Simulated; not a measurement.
**Collinear magnetic orders of GdFe2Si2**

Does GdFe2Si2 prefer parallel or opposed moments?

Calculated with an electronic-structure code; PBEsol with U = 6 eV on Gd f; plane-wave spin-polarised DFT, collinear, default PAW files, self-consistent single point.

In doubt: warnings of the run leave room for a lower electronic state (step 3), so energies may not be the lowest and differences between runs may mislead.

### Step 1. The starting structure

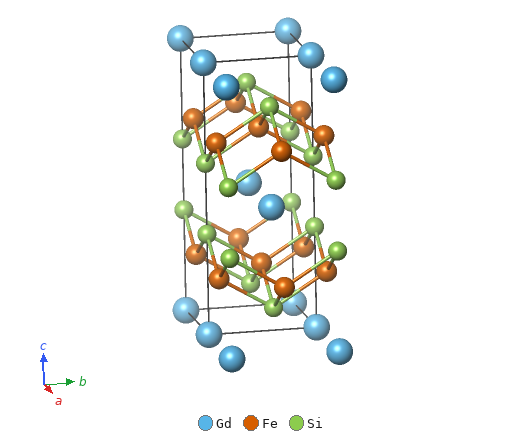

The cell as given, slightly off an axis (gadolinium blue, iron orange, silicon green). 2×1×1 cells are drawn. This picture shows the conventional cell, with its axes. Some periodic images of atoms are drawn too.

### Step 2. Run 1 (ferro +++)

The first start has every moment pointing the same way.

Input file input.yaml:

```yaml
crystal:
  lattice:
    - [-1.9504315597, 1.9504315597, 4.949544915]
    - [1.9504315597, -1.9504315597, 4.949544915]
    - [1.9504315597, 1.9504315597, -4.949544915]
  atoms:
    - { symbol: Gd, position: [0.0, 0.0, 0.0], spin: 7.0 }
    - { symbol: Fe, position: [0.25, 0.75, 0.5], spin: 2.8 }
    - { symbol: Fe, position: [0.75, 0.25, 0.5], spin: 2.8 }
    - { symbol: Si, position: [0.36974007, 0.36974007, 0.0] }
    - { symbol: Si, position: [0.63025993, 0.63025993, 0.0] }
magnetization:
  spin_polarized: true
kpoints:
  mp_grid: { grid: [14, 14, 14] }
hamiltonian:
  xc: pbesol
  hubbard:
    sites: [{ species: Gd, l: f, u_eff: 6.0 }]
    projectors: ortho-atomic
scf:
  occupations: { method: fermi_dirac, width: 0.1 }
  lower_state_search: "off"
checkpoint:
  write: ground.run
  compress: false
  write_wavefunctions: false
  write_every: 100000
```

Run with:

```console
> dft run input.yaml --threads 4 --pin off --max-ram 8192MiB --backend cpu --events-out ev --progress --plain --runs-dir out
```

Numbers of over 12 decimals in the logs are rounded to 6 here.

Log:

```text
basis.fft_grid_basis auto: the FFT boxes are laid along the combinations [[1, 0, 1], [0, 1, 1], [0, 0, 1]] of the cell's own vectors, 3.901, 3.901 and 5.666 Å long. The dense box has 27×27×40 points. Along the cell's own vectors, as sized, it would have 40×40×40, 2.19 times as many. Of the 16 symmetry operations that the crystal satisfies within crystal.symmetry.tolerance (time reversal apart; of a slab, those that k [...]
Engine: dft, x86_64-unknown-linux-gnu
Pseudopotentials: kind: paw
Pseudopotential: Gd, paw, valence charge 18, recommended cutoff 420 eV (normal), Gd.paw
Pseudopotential: Fe, paw, valence charge 16, recommended cutoff 420 eV (normal), Fe.paw
Pseudopotential: Si, paw, valence charge 4, recommended cutoff 420 eV (normal), Si.paw
Functional definition: PBEsol
  exchange = pbesol_x
  correlation = pbesol_c
Crystal: 5 atoms, lattice volume = 75.316 Å³
Basis set: ecut = 420 eV, 1517 PW (Γ), FFT grids on a1+a3, a2+a3, a3
Bands: 43, of which v1, the nominal top of the filled ones, is band 29 counted from 1 (28 counted from 0)
Symmetry: 16 space group operations
Space group: I4/mmm (ITA 139), of the structure as read, at distance tolerance 4.2e-5 Å
Magnetic group: BNS 139.531 (UNI 1191), of the structure as read, at distance tolerance 4.2e-5 Å
k-points: 244 of 2744
Non-local potential: Gd, projectors of the file, l = 0: 3, l = 1: 2, l = 2: 2, l = 3: 3
Non-local potential: Fe, projectors of the file, l = 0: 3, l = 1: 2, l = 2: 3, l = 3: 1
Non-local potential: Si, projectors of the file, l = 0: 2, l = 1: 2, l = 2: 2
PAW form: soft (Blöchl's): semilocal exchange-correlation on the pseudo side does not see the compensation charge
PAW frozen core: Gd, regenerated for the run's functional, and the local potential with it (the file was generated under x = pbe(κ = 0.804, μ = 0.219515), c = pbe(β = 0.066725))
PAW frozen core: Fe, regenerated for the run's functional, and the local potential with it (the file was generated under x = pbe(κ = 0.804, μ = 0.219515), c = pbe(β = 0.066725))
PAW frozen core: Si, regenerated for the run's functional, and the local potential with it (the file was generated under x = pbe(κ = 0.804, μ = 0.219515), c = pbe(β = 0.066725))
PAW one-centre angular grid: Gd, 590 points (default); XC on 64 Gauss nodes
PAW one-centre angular grid: Fe, 590 points (default); XC on 64 Gauss nodes
PAW one-centre angular grid: Si, 110 points (default); XC on 64 Gauss nodes
Initial density: superposition of atomic densities (chi_scale 0.1, normalization cell, long waves kept (reshape's long-wave potential 0.00 eV rms))
Starting moments: Σ|m| = 12.6 μB on 3 of 5 sites
Initial wavefunctions: pseudopotential atomic-orbital guess
Functional: x = pbesol(κ = 0.804, μ = 0.123457), c = pbesol(β = 0.046)
SCF iter   1: F=—  HF=-19369.554199 eV  |F-HF|=—  |Δ(HF+E_count)|=         —  Δρ=1.97e-1 (↑1.91e-1 ↓1.97e-1)  dr2=9.04e0  dr2_m=2.31e1  M=11.200 μB ∫|m|=11.568 μB  β_m=0.30  ethr=3.10e-3  ⟨swp⟩=6.5  Hψ=80827  notcnv=0
preconditioner: auto → Kerker (q_TF=auto, 2.612 Å⁻¹)  [metal: Δε(μ)=0.002 eV  Ē_g=10.068 eV  σ=0.100 eV  W_gap=0.01  n_scr=32 (ndim 8)  ℏωp=27.1 eV  f_vac=0.000  D(μ)=5.14/eV (n_scr^D=52)]
spin=Collinear: Kerker preconditioning applied to the charge; magnetization (m = ρ↑ − ρ↓) channel mixes plain (no charge-response kernel on spin).
SCF iter   2: F=—  HF=-19370.239318 eV  |F-HF|=—  |Δ(HF+E_count)|=   6.85e-1  Δρ=1.53e-1 (↑1.22e-1 ↓1.53e-1)  dr2=2.55e0  dr2_m=1.29e1  M=10.473 μB ∫|m|=10.888 μB  β_m=0.30  ethr=3.10e-3  ⟨swp⟩=3.0  Hψ=46350  notcnv=0  defer=1572
SCF iter   3: F=—  HF=-19370.973192 eV  |F-HF|=—  |Δ(HF+E_count)|=   7.34e-1  Δρ=1.04e-1 (↑9.73e-2 ↓1.04e-1)  dr2=6.13e-1  dr2_m=6.88e0  M=10.266 μB ∫|m|=10.721 μB  β_m=0.30  ethr=3.10e-3  ⟨swp⟩=2.5  Hψ=30971  notcnv=0  defer=1654
SCF iter   4: F=—  HF=-19371.321916 eV  |F-HF|=—  |Δ(HF+E_count)|=   3.49e-1  Δρ=7.96e-2 (↑7.40e-2 ↓7.96e-2)  dr2=2.00e-1  dr2_m=4.05e0  M=9.985 μB ∫|m|=10.466 μB  β_m=0.30  ethr=1.06e-3  ⟨swp⟩=2.6  Hψ=38239  notcnv=0  defer=1675
SCF iter   5: F=—  HF=-19371.605435 eV  |F-HF|=—  |Δ(HF+E_count)|=   2.84e-1  Δρ=5.96e-2 (↑5.75e-2 ↓5.96e-2)  dr2=5.48e-2  dr2_m=2.36e0  M=9.740 μB ∫|m|=10.235 μB  β_m=0.30  ethr=3.45e-4  ⟨swp⟩=2.6  Hψ=29405  notcnv=0  defer=1654
SCF iter   6: F=—  HF=-19371.768173 eV  |F-HF|=—  |Δ(HF+E_count)|=   1.63e-1  Δρ=4.52e-2 (↑4.52e-2 ↓4.44e-2)  dr2=1.88e-3  dr2_m=1.38e0  M=9.540 μB ∫|m|=10.035 μB  β_m=0.30  ethr=9.45e-5  ⟨swp⟩=2.8  Hψ=33945  notcnv=0  defer=1648
SCF iter   7: F=—  HF=-19371.877175 eV  |F-HF|=—  |Δ(HF+E_count)|=   1.09e-1  Δρ=3.72e-2 (↑3.72e-2 ↓3.48e-2)  dr2=4.26e-3  dr2_m=8.93e-1  M=9.347 μB ∫|m|=9.836 μB  β_m=0.30  ethr=3.25e-6  ⟨swp⟩=2.0  Hψ=36881  notcnv=0  defer=1648
SCF iter   8: F=—  HF=-19371.950053 eV  |F-HF|=—  |Δ(HF+E_count)|=   7.29e-2  Δρ=3.04e-2 (↑3.04e-2 ↓2.87e-2)  dr2=2.60e-3  dr2_m=6.03e-1  M=9.185 μB ∫|m|=9.661 μB  β_m=0.30  ethr=3.25e-6  ⟨swp⟩=2.1  Hψ=38313  notcnv=0  defer=1659
SCF iter   9: F=—  HF=-19371.998707 eV  |F-HF|=—  |Δ(HF+E_count)|=   4.87e-2  Δρ=2.48e-2 (↑2.42e-2 ↓2.48e-2)  dr2=9.33e-4  dr2_m=4.14e-1  M=9.055 μB ∫|m|=9.514 μB  β_m=0.30  ethr=3.25e-6  ⟨swp⟩=2.2  Hψ=33808  notcnv=0  defer=1659
SCF iter  10: F=—  HF=-19372.035493 eV  |F-HF|=—  |Δ(HF+E_count)|=   3.68e-2  Δρ=2.25e-2 (↑2.03e-2 ↓2.25e-2)  dr2=1.26e-2  dr2_m=3.15e-1  M=8.926 μB ∫|m|=9.365 μB  β_m=0.30  ethr=1.61e-6  ⟨swp⟩=2.0  Hψ=33677  notcnv=0  defer=1656
[...]
spin-set hold released at iteration 10 (site moments contracting): the magnetisation degrees of freedom join the quasi-Newton model from the next iteration; the mixer history was flushed
[...]
SCF iter  12: F=—  HF=-19372.159813 eV  |F-HF|=—  |Δ(HF+E_count)|=   9.86e-2  Δρ=2.36e-2 (↑2.62e-3 ↓2.36e-2)  dr2=4.99e-1  dr2_m=8.85e-2  M=8.446 μB ∫|m|=8.772 μB  β_m=0.51  ethr=1.61e-6  ⟨swp⟩=3.5  Hψ=46197  notcnv=0  defer=1656
SCF iter  13: F=—  HF=-19372.137956 eV  |F-HF|=—  |Δ(HF+E_count)|=   2.19e-2  Δρ=6.94e-3 (↑6.94e-3 ↓3.41e-3)  dr2=1.56e-2  dr2_m=1.58e-2  M=8.336 μB ∫|m|=8.592 μB  β_m=0.75  ethr=1.61e-6  ⟨swp⟩=3.8  Hψ=52530  notcnv=0  defer=1466
SCF iter  14: F=—  HF=-19372.144320 eV  |F-HF|=—  |Δ(HF+E_count)|=   6.36e-3  Δρ=2.28e-3 (↑2.27e-3 ↓2.28e-3)  dr2=5.60e-4  dr2_m=3.35e-3  M=8.197 μB ∫|m|=8.402 μB  β_m=0.87  ethr=1.61e-6  ⟨swp⟩=2.6  Hψ=40100  notcnv=0  defer=1464
SCF iter  15: F=—  HF=-19372.146775 eV  |F-HF|=—  |Δ(HF+E_count)|=   2.46e-3  Δρ=1.03e-3 (↑7.42e-4 ↓1.03e-3)  dr2=3.26e-4  dr2_m=4.05e-4  M=8.075 μB ∫|m|=8.245 μB  β_m=0.73  ethr=9.65e-7  ⟨swp⟩=2.6  Hψ=37681  notcnv=0  defer=1464
SCF iter  16: F=—  HF=-19372.146797 eV  |F-HF|=—  |Δ(HF+E_count)|=   2.13e-5  Δρ=4.87e-4 (↑4.45e-4 ↓4.87e-4)  dr2=1.17e-5  dr2_m=1.47e-4  M=8.045 μB ∫|m|=8.208 μB  β_m=0.87  ethr=5.62e-7  ⟨swp⟩=2.0  Hψ=32748  notcnv=0  defer=1464
SCF iter  17: F=—  HF=-19372.146983 eV  |F-HF|=—  |Δ(HF+E_count)|=   1.86e-4  Δρ=2.41e-4 (↑2.41e-4 ↓1.12e-4)  dr2=4.39e-5  dr2_m=1.87e-5  M=8.002 μB ∫|m|=8.157 μB  β_m=0.93  ethr=2.01e-8  ⟨swp⟩=2.9  Hψ=38672  notcnv=0  defer=1464
SCF iter  18: F=—  HF=-19372.147023 eV  |F-HF|=—  |Δ(HF+E_count)|=   3.97e-5  Δρ=1.22e-4 (↑5.52e-5 ↓1.22e-4)  dr2=1.49e-5  dr2_m=1.28e-6  M=7.965 μB ∫|m|=8.115 μB  β_m=0.84  ethr=2.01e-8  ⟨swp⟩=2.8  Hψ=35998  notcnv=0  defer=1464
SCF iter  19: F=—  HF=-19372.147020 eV  |F-HF|=—  |Δ(HF+E_count)|=   2.35e-6  Δρ=2.89e-5 (↑2.89e-5 ↓2.33e-5)  dr2=2.97e-7  dr2_m=4.43e-7  M=7.971 μB ∫|m|=8.121 μB  β_m=0.92  ethr=2.01e-8  ⟨swp⟩=2.1  Hψ=26604  notcnv=0  defer=1464
SCF iter  20: F=—  HF=-19372.147021 eV  |F-HF|=—  |Δ(HF+E_count)|=   6.23e-7  Δρ=1.45e-5 (↑1.45e-5 ↓1.04e-5)  dr2=2.83e-8  dr2_m=1.07e-7  M=7.968 μB ∫|m|=8.118 μB  β_m=0.96  ethr=1.72e-10  ⟨swp⟩=2.0  Hψ=58332  notcnv=0
SCF iter  21: F=-19372.147021 eV  HF=-19372.147021 eV  |F-HF|=3.66e-9  |Δ(HF+E_count)|=   1.73e-7  Δρ=4.34e-6 (↑1.64e-6 ↓4.34e-6)  dr2=5.26e-9  dr2_m=5.80e-9  M=7.966 μB ∫|m|=8.116 μB  ethr=4.88e-11  ⟨swp⟩=3.2  Hψ=49774  notcnv=0
SCF 1 converged in 21 iterations: F = -19372.147021 eV  dr2 = 5.26e-9
  greatest PAW one-centre occupation: 1.000 electrons in one spin orbital (limit 2), on the Fe atom at site 2 (counted from 0), in its partial waves of l = 1
SCF converged after 21 iterations
Magnetization: 7.9663 μB (32.9832 up, 25.0168 down)
Absolute magnetization: 8.1160 μB (∫|ρ↑−ρ↓|, with the PAW one-centre terms)
Spin contamination: 0.0349 ħ² per cell (⟨S²⟩ above its minimum at these occupations)
Per-site moments (μB) at R_I (Å): [(7.066114, 1.255997), (0.391939, 0.941473), (0.391939, 0.941473), (-0.024750, 0.941473), (-0.024750, 0.941473)]
Free energy (F): -19372.147021 eV
Harris-Foulkes:  -19372.147021 eV  (|F-HF|=3.66e-9)
Internal energy: -19371.989444 eV  (E = F + TS)
E sigma→0 (E₀):  -19372.068233 eV
Entropy (-TS):   -0.157577 eV (-31.515 meV/atom)
Fermi energy:    14.545835 eV
--- Per-component energies (eV) ---
  E_band       = -472.037850
  E_kinetic    = 1205.273582
  E_local      = -7586.910695  (includes V_loc(G=0)·N_el)
  E_nonlocal   = 770.554759
  E_hartree    = 3259.008516
  E_xc         = -583.222568
  E_vxc        = -659.333857  (∫ρ·V_xc dr)
  E_hubbard    = 0.113696  (on-site DFT+U / exact-exchange correction)
  E_vhub       = -20.841581  (the Hubbard potential's part of the band-sum identity)
  E_paw        = -10009.283843  (= ΣΔE_a)
  E_vpaw       = -698.791781  (= ΣTr[D̂ρ^β])
  E_aug_tail   = 0.001807  (compensation charges beyond the density's cutoff)
  E_ewald      = -6428.607393
  E_core_change = 1.082695  (= ΣΔE_core)
  E_smearing   = -0.157577  (= −TS)
  E_closure    = 0.000000  (closes the sum)
  Σ components = -19372.147021   (vs F -19372.147021, Δ=0.00e0)
Occupation matrices written to <dir>
```

Run time: 28 s. Hardware: 4 threads of Intel Xeon 6975P-C (Granite Rapids), shared host; peak memory 1.5 GiB; 1.7 min of CPU time.

Site moment by atom:

| atom | site moment (μB) |
| --- | --- |
| Gd1 | 7.07 |
| Fe2 | 0.39 |
| Fe3 | 0.39 |
| Si4 | -0.02 |
| Si5 | -0.02 |

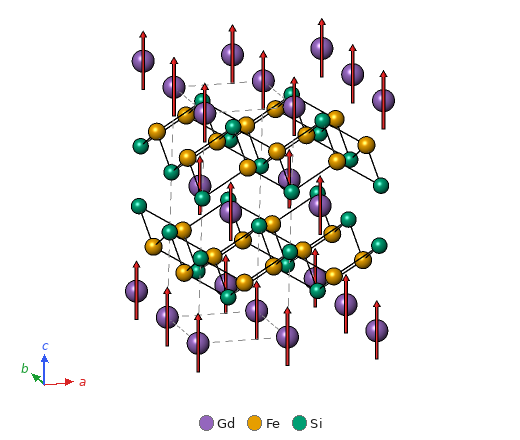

Site moment as arrows, the longest 7.07 μB. Up and down stand for the sign. Arrows give size and sign along the axis of quantisation, drawn up and down the page. 2×2×1 conventional cells are drawn. Some periodic images of atoms are drawn too.

The run ends ferromagnetic, with moments up to 7.07 μB.

### Step 3. Run 2 (ferri ++−)

Now an order with opposed moments, at the same cutoff and smearing.

Edit input.yaml of step 2 so:

```diff
@@ -8,3 +8,3 @@
     - { symbol: Fe, position: [0.25, 0.75, 0.5], spin: 2.8 }
-    - { symbol: Fe, position: [0.75, 0.25, 0.5], spin: 2.8 }
+    - { symbol: Fe, position: [0.75, 0.25, 0.5], spin: -2.8 }
     - { symbol: Si, position: [0.36974007, 0.36974007, 0.0] }
```

Log:

```text
[...]
Crystal: 5 atoms, lattice volume = 75.316 Å³
Basis set: ecut = 420 eV, 1517 PW (Γ), FFT grids on a1+a3, a2+a3, a3
Bands: 43, of which v1, the nominal top of the filled ones, is band 29 counted from 1 (28 counted from 0)
Symmetry: 8 space group operations
[...]
k-points: 244 of 2744 (time reversal used)
[...]
Starting moments: Σ|m| = 12.6 μB on 3 of 5 sites
[...]
SCF iter   1: F=—  HF=-19369.688241 eV  |F-HF|=—  |Δ(HF+E_count)|=         —  Δρ=2.11e-1 (↑1.78e-1 ↓2.11e-1)  dr2=7.94e0  dr2_m=2.36e1  M=7.625 μB ∫|m|=11.386 μB  β_m=0.30  ethr=3.10e-3  ⟨swp⟩=6.1  Hψ=80968  notcnv=0  defer=59
[...]
SCF iter  31: F=-19372.144190 eV  HF=-19372.144190 eV  |F-HF|=1.55e-9  |Δ(HF+E_count)|=   4.89e-9  Δρ=1.02e-6 (↑7.46e-7 ↓1.02e-6)  dr2=1.81e-9  dr2_m=2.01e-10  M=7.314 μB ∫|m|=7.403 μB  ethr=1.27e-10  ⟨swp⟩=1.1  Hψ=53524  notcnv=0
SCF 1 converged in 31 iterations: F = -19372.144190 eV  dr2 = 1.81e-9
[...]
No search for a lower state was made along the close's negative reading: the deck asks for none (scf.lower_state_search: off) (following: asked_to_warn; scf.lower_state_search in the input reference).
SCF converged after 31 iterations
an eigenvalue changed by more than its tolerance at an iteration that met the thresholds in force, so the SCF went on 1 time: the last check found none over its tolerance
Magnetization: 7.3137 μB (32.6569 up, 25.3431 down)
Absolute magnetization: 7.4131 μB (∫|ρ↑−ρ↓|, with the PAW one-centre terms)
[...]
Per-site moments (μB) at R_I (Å): [(7.073626, 1.255997), (0.050873, 0.941473), (0.050930, 0.941473), (-0.010907, 0.941473), (-0.010907, 0.941473)]
Free energy (F): -19372.144190 eV
[...]
Internal energy: -19371.976775 eV  (E = F + TS)
E sigma→0 (E₀):  -19372.060483 eV
Entropy (-TS):   -0.167415 eV (-33.483 meV/atom)
Fermi energy:    14.517034 eV
[...]
Occupation matrices written to <dir>
```

Wall time 62 s (4 threads); peak memory 1.5 GiB.

Site moment by atom:

| atom | site moment (μB) |
| --- | --- |
| Gd1 | 7.07 |
| Fe2 | 0.05 |
| Fe3 | 0.05 |
| Si4 | -0.01 |
| Si5 | -0.01 |

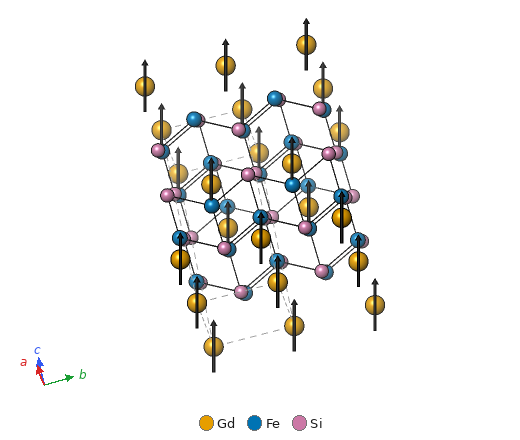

Site moment as arrows, the longest 7.07 μB. Up and down stand for the sign. Arrows give size and sign along the axis of quantisation, drawn up and down the page. 2×2×1 conventional cells are drawn. Some periodic images of atoms are drawn too.

The run ends ferromagnetic, with moments up to 7.07 μB; some typed moments fell under 0.15 μB, 0.566 meV an atom above the first run in free energy.

### Step 4. Order 3, typed as antiferro q=(1/2,1/2,1/2) +−+−+−

Wavevectors q are in fractions of the reciprocal vectors of the first cell as typed.

This order needs a doubled cell of 10 atoms.

input.yaml, the sections that differ from step 3:

```yaml
crystal:
  lattice:
    - [-3.9008631194, 3.9008631194, 9.89908983]
    - [0.0, 0.0, 9.89908983]
    - [0.0, 3.9008631194, 0.0]
  atoms:
    - { symbol: Gd, position: [0.0, 0.0, 0.0], spin: 7.0 }
    - { symbol: Gd, position: [0.5, 0.0, 0.0], spin: -7.0 }
    - { symbol: Fe, position: [0.5, 0.75, 0.5], spin: 2.8 }
    - { symbol: Fe, position: [0.0, 0.75, 0.5], spin: -2.8 }
    - { symbol: Fe, position: [0.0, 0.25, 0.5], spin: 2.8 }
    - { symbol: Fe, position: [0.5, 0.25, 0.5], spin: -2.8 }
    - { symbol: Si, position: [0.0, 0.36974007, 0.0] }
    - { symbol: Si, position: [0.5, 0.36974007, 0.0] }
    - { symbol: Si, position: [0.0, 0.63025993, 0.0] }
    - { symbol: Si, position: [0.5, 0.63025993, 0.0] }
kpoints:
  mp_grid: { grid: [7, 14, 14] }
# magnetization, hamiltonian, scf, checkpoint: as in step 3
```

Log:

```text
[...]
Crystal: 10 atoms, lattice volume = 150.632 Å³
Basis set: ecut = 420 eV, 2985 PW (Γ)
Bands: 85, of which v1, the nominal top of the filled ones, is band 58 counted from 1 (57 counted from 0)
Symmetry: 8 space group operations
[...]
k-points: 144 of 1372 (time reversal used)
[...]
Starting moments: Σ|m| = 25.2 μB on 6 of 10 sites
[...]
Free energy (F): -38744.308350 eV
[...]
Internal energy: -38744.006796 eV  (E = F + TS)
E sigma→0 (E₀):  -38744.157573 eV
Entropy (-TS):   -0.301555 eV (-30.155 meV/atom)
Fermi energy:    14.553146 eV
[...]
Occupation matrices written to <dir>
[key lines of the parts left out:]
SCF converged after 21 iterations
Magnetization: 0.0000 μB (58.0000 up, 58.0000 down)
```

Wall time 63 s (4 threads); peak memory 2.7 GiB; 4.1 min of CPU time.

Site moment by atom:

| atom | site moment (μB) |
| --- | --- |
| Gd1 | 7.06 |
| Gd2 | -7.06 |
| Fe3 | 0.57 |
| Fe4 | -0.57 |
| Fe5 | 0.57 |
| Fe6 | -0.57 |
| Si7 | -0.01 |
| Si8 | 0.01 |
| Si9 | 0.03 |
| Si10 | -0.03 |

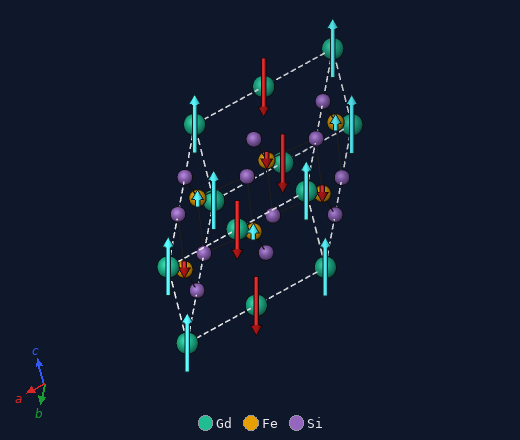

Site moment as arrows, the longest 7.06 μB. Up and down stand for the sign. Arrows give size and sign along the axis of quantisation, drawn up and down the page. Each arrow also spans its atom, so small moments look longer than they are. The two directions have two colours. Some periodic images of atoms are drawn too.

The run ends antiferromagnetic, with moments up to 7.06 μB, 1.43 meV an atom below the first run in free energy.

(Continued in part 2 of 2.)

[Logs and program files are shortened in this print: banners, set-up blocks, solver, clock and traceback lines can be left out without a mark of their own.]

[Logs are printed without paths, hosts, clocks, repeated set-up lines and the standing remarks that a program may print on its own settings, such as how far it seeks lower states.]

[Hosts, paths, dates, database ids (printed as entryN), source tags and the programs' standing remarks are cut or masked in the printed files.]

[Where a cell is said to come from a database of computed structures, the database is the Materials Project.]
